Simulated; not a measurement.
# MgSe: field-gradient calculation

System: MgSe (P6₃mc, 4 atoms in the cell).
Method: DFT, PBE, plane-wave PAW, default files, scalar-relativistic, frozen cores, no spin polarisation.

The structure derives from a Materials Project entry.

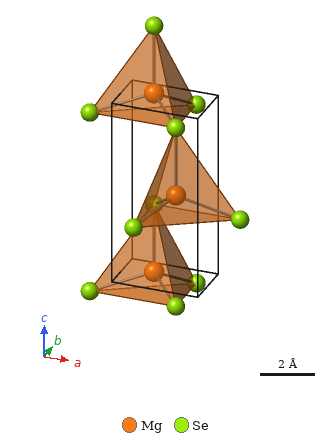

Fig. 1: The structure (polyhedral view of the cell of the calculation, seen slightly off an axis; polyhedra are completed across the faces of the cell).

## Input
```yaml
crystal:
  lattice:
    - [4.2214672133, 0.0, 0.0]
    - [-2.1107336067, 3.655897848, 0.0]
    - [0.0, 0.0, 6.81671783]
  atoms:
    - { symbol: Mg, position: [0.6666666667, 0.3333333333, 0.49831224] }
    - { symbol: Mg, position: [0.3333333333, 0.6666666667, 0.99831224] }
    - { symbol: Se, position: [0.6666666667, 0.3333333333, 0.87668776] }
    - { symbol: Se, position: [0.3333333333, 0.6666666667, 0.37668776] }
kpoints:
  mp_grid: { grid: [8, 8, 4] }
scf:
  occupations: { method: fermi_dirac, width: 0.02 }
hamiltonian:
  xc: pbe
  pseudopotentials: { kind: paw, frozen_core: stored }
output:
  forces: true
  stress: true
  populations: true
  efg: { quadrupole_moments_barn: { Mg: 0.1994 } }
```

Launch command:
```bash
dft run input.yaml --threads 1 --pin off --max-ram 3072MiB --backend cpu --events-out ev --progress --plain --runs-dir out
```

## What the program printed
```
Engine: dft, x86_64-unknown-linux-gnu
Pseudopotentials: kind: paw
Pseudopotential: Mg, paw, valence charge 10, recommended cutoff 420 eV (normal), Mg.paw
Pseudopotential: Se, paw, valence charge 16, recommended cutoff 420 eV (normal), Se.paw
Functional definition: PBE
  parameter kappa = 0.804
  parameter beta = 0.06672455060314922
  exchange = pbe_x(kappa = kappa, mu = beta*pi^2/3)
  correlation = pbe_c(beta = beta)
Crystal: 4 atoms, lattice volume = 105.204 Å³
Basis set: ecut = 420 eV, 2033 PW (Γ), exchange–correlation on 60×60×96 points (8 copies of the dense FFT grid, shifted against one another)
Bands: 32, of which v1, the nominal top of the filled ones, is band 26 counted from 1 (25 counted from 0)
Symmetry: 12 space group operations
Space group: P63mc (ITA 186), of the structure as read, at distance tolerance 4.7e-5 Å
k-points: 30 of 256 (time reversal used)
Non-local potential: Mg, projectors of the file, l = 0: 3, l = 1: 2, l = 2: 1
Non-local potential: Se, projectors of the file, l = 0: 2, l = 1: 2, l = 2: 3, l = 3: 1
PAW form: soft (Blöchl's): semilocal exchange-correlation on the pseudo side does not see the compensation charge
PAW one-centre angular grid: Mg, 110 points (default); XC on 64 Gauss nodes
PAW one-centre angular grid: Se, 590 points (default); XC on 64 Gauss nodes
Initial density: superposition of atomic densities (neutral atoms: chi_scale 0, normalization atom), corrected by the library's trained network
Initial wavefunctions: pseudopotential atomic-orbital guess
Functional: x = pbe(κ = 0.804, μ = 0.2195149727645171), c = pbe(β = 0.06672455060314922)
SCF iter   1: F=—  HF=-14790.797917 eV  |F-HF|=—  |Δ(HF+E_count)|=         —  Δρ=5.72e-4  dr2=4.90e-4  ethr=1.77e-3  ⟨swp⟩=6.5  Hψ=4196  notcnv=0
preconditioner: auto → Resta (q_TF=auto, 2.426 Å⁻¹)  ε∞=3.1  [insulator: Δε(μ)=2.660 eV  Ē_g=10.018 eV  σ=0.020 eV  W_gap=1.00  n_scr=22 (ndim 8)  ℏωp=14.5 eV  f_vac=0.117  D(μ)=0.00/eV (n_scr^D=0)  ε∞_Penn≈3.1]
SCF iter   2: F=—  HF=-14790.796997 eV  |F-HF|=—  |Δ(HF+E_count)|=   9.20e-4  Δρ=3.49e-4  dr2=2.03e-4  ethr=9.43e-7  ⟨swp⟩=2.5  Hψ=2041  notcnv=0  defer=8
SCF iter   3: F=—  HF=-14790.796964 eV  |F-HF|=—  |Δ(HF+E_count)|=   3.32e-5  Δρ=1.43e-4  dr2=1.89e-5  ethr=3.91e-7  ⟨swp⟩=2.0  Hψ=1624  notcnv=0  defer=8
SCF iter   4: F=—  HF=-14790.796983 eV  |F-HF|=—  |Δ(HF+E_count)|=   1.93e-5  Δρ=6.67e-5  dr2=3.62e-6  ethr=3.64e-8  ⟨swp⟩=2.0  Hψ=1628  notcnv=0  defer=8
SCF iter   5: F=—  HF=-14790.796987 eV  |F-HF|=—  |Δ(HF+E_count)|=   3.83e-6  Δρ=2.58e-5  dr2=6.76e-7  ethr=6.96e-9  ⟨swp⟩=2.0  Hψ=1326  notcnv=0  defer=8
SCF iter   6: F=-14790.796987 eV  HF=-14790.796987 eV  |F-HF|=1.17e-8  |Δ(HF+E_count)|=   3.99e-7  Δρ=4.06e-6  dr2=1.56e-8  ethr=1.92e-10  ⟨swp⟩=6.3  Hψ=4918  notcnv=0
SCF 1 converged in 6 iterations: F = -14790.796987 eV  dr2 = 1.56e-8
  greatest PAW one-centre occupation: 1.000 electrons in one spin orbital (limit 2), on the Mg atom at site 1 (counted from 0), in its partial waves of l = 0
```

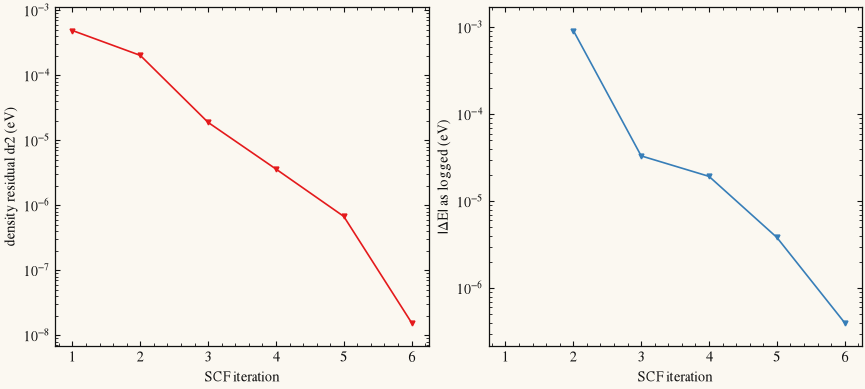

Fig. 2: Convergence of the self-consistent field: density residual dr2 and size of the energy change against the SCF iteration. The residual falls at every step.

```
SCF converged after 6 iterations
Free energy (F): -14790.796987 eV
Harris-Foulkes:  -14790.796987 eV  (|F-HF|=1.17e-8)
Internal energy: -14790.796987 eV  (E = F + TS)
E sigma→0 (E₀):  -14790.796987 eV
Fermi energy:    5.556509 eV
--- Per-component energies (eV) ---
  E_band       = -1546.331021
  E_kinetic    = 391.628780
  E_local      = -8832.440445  (includes V_loc(G=0)·N_el)
  E_nonlocal   = -1002.538912
  E_hartree    = 3893.324748
  E_xc         = -268.239054
  E_vxc        = -273.553084  (∫ρ·V_xc dr)
  E_paw        = -4406.403140  (= ΣΔE_a)
  E_vpaw       = 383.919072  (= ΣTr[D̂ρ^β])
  E_aug_tail   = -0.001173  (compensation charges beyond the density's cutoff)
  E_ewald      = -4566.127790
  E_smearing   = -0.000000  (= −TS)
  E_closure    = -0.000000  (closes the sum)
  Σ components = -14790.796987   (vs F -14790.796987, Δ=0.00e0)
--- Forces (eV/Å), atoms counted from 1 ---
  atom   1  Mg    -0.00000000     0.00000000    -0.01085583
  atom   2  Mg     0.00000000    -0.00000000    -0.01085583
  atom   3  Se    -0.00000000     0.00000000     0.01080297
  atom   4  Se     0.00000000    -0.00000000     0.01080297
  max |Σ_I F_I| component: 1.06e-4 eV/Å
--- Stress (GPa, compression-positive) ---
        1.133415      -0.000000      -0.000000
        0.000000       1.133415       0.000000
       -0.000000       0.000000       1.105281
  P = ⅓ Tr σ = 1.1240 GPa (11.240 kbar)
--- PAW observables at the nuclei: V_zz in 10²¹ V/m², potentials from the cell's mean, atoms counted from 1 ---
  atom   1  Mg V_zz =    +0.084603   η = 0.0000   by run symmetry: allowed   C_q = +0.4079 MHz
            electrostatic potential = -1099.064545 V   contact ρ = none
  atom   2  Mg V_zz =    +0.084603   η = 0.0000   by run symmetry: allowed   C_q = +0.4079 MHz
            electrostatic potential = -1099.064545 V   contact ρ = none
  atom   3  Se V_zz =    -0.109021   η = 0.0000   by run symmetry: allowed
            electrostatic potential = -4707.212887 V   contact ρ = none
  atom   4  Se V_zz =    -0.109021   η = 0.0000   by run symmetry: allowed
            electrostatic potential = -4707.212887 V   contact ρ = none
--- Band table (eV; the first three rows and the last of 30) ---
  k-point 0: bands = ["-70.2184", "-70.2183", "-41.3486", "-41.3486", "-41.3485", "-41.3485", "-41.3483", "-41.3479", "-41.3441", "-41.3441", "-41.3440", "-41.3440", "-36.9752", "-36.9734", "-36.9721", "-36.9721", "-36.9718", "-36.9718", "-7.4513", "-6.8701", "0.9770", "3.7230", "3.7230", "4.1596", "4.1596", "4.2202", "6.8863", "8.1546", "11.0351", "11.0351", "11.5900", "12.0563"]
  k-point 1: bands = ["-70.2184", "-70.2183", "-41.3486", "-41.3486", "-41.3485", "-41.3485", "-41.3482", "-41.3480", "-41.3440", "-41.3440", "-41.3440", "-41.3440", "-36.9749", "-36.9737", "-36.9721", "-36.9721", "-36.9718", "-36.9718", "-7.3753", "-6.9659", "1.3120", "3.4317", "3.7827", "3.7827", "4.0912", "4.0912", "7.6554", "8.2904", "11.0258", "11.0258", "11.2111", "11.7080"]
  k-point 2: bands = ["-70.2184", "-70.2184", "-41.3486", "-41.3486", "-41.3486", "-41.3486", "-41.3481", "-41.3481", "-41.3440", "-41.3440", "-41.3440", "-41.3440", "-36.9743", "-36.9743", "-36.9720", "-36.9720", "-36.9720", "-36.9720", "-7.1804", "-7.1804", "2.2181", "2.2181", "3.9326", "3.9326", "3.9326", "3.9326", "8.4048", "8.4048", "11.2048", "11.2048", "11.2255", "11.2255"]
  k-point 29: bands = ["-70.2183", "-70.2183", "-41.3484", "-41.3484", "-41.3483", "-41.3483", "-41.3481", "-41.3481", "-41.3440", "-41.3440", "-41.3440", "-41.3440", "-36.9744", "-36.9744", "-36.9729", "-36.9729", "-36.9726", "-36.9726", "-6.7608", "-6.7608", "1.3228", "1.3228", "2.4041", "2.4041", "3.6464", "3.6464", "9.1257", "9.1257", "10.3452", "10.3452", "11.6513", "11.6513"]
--- Löwdin populations: 4 sites ---
  site symbol       q [e]
     0     Mg      8.5996
     1     Mg      8.5996
     2     Se     17.2784
     3     Se     17.2784
  spilling = 0.004695 (of n_electrons = 52.000000)
```

## File populations.tsv
```
# site	symbol	l	j	q
# orbitals = lowdin
# n_electrons = 52.000000
# spilling = 0.004695
0	Mg	0_2S	-	1.998287
0	Mg	0_3S	-	0.601346
0	Mg	1_2P	-	5.999943
1	Mg	0_2S	-	1.998287
1	Mg	0_3S	-	0.601346
1	Mg	1_2P	-	5.999943
2	Se	0_4S	-	1.868846
2	Se	1_4P	-	5.409625
2	Se	2_3D	-	9.999881
3	Se	0_4S	-	1.868846
3	Se	1_4P	-	5.409625
3	Se	2_3D	-	9.999881
```

## Summary

- outcome: converged
- space group (tolerance 0.01 Å): P6₃mc (186)
- electrons treated: 52
- free energy: −14790.7970 eV
- Fermi energy: 5.557 eV
- gap on the k-point mesh: 2.67 eV
- pressure: 1.12 GPa
- field gradient V_zz (10²¹ V/m²): Mg 0.0846, Mg 0.0846, Se −0.11, Se −0.11
- largest force (length of the vector), held atoms and coordinates included: 0.011 eV/Å
- hardware: 1 thread of AMD EPYC (Zen 5), 64 GiB of memory available, shared host
- wall time: 3.1 s
- peak memory: 0.42 GiB
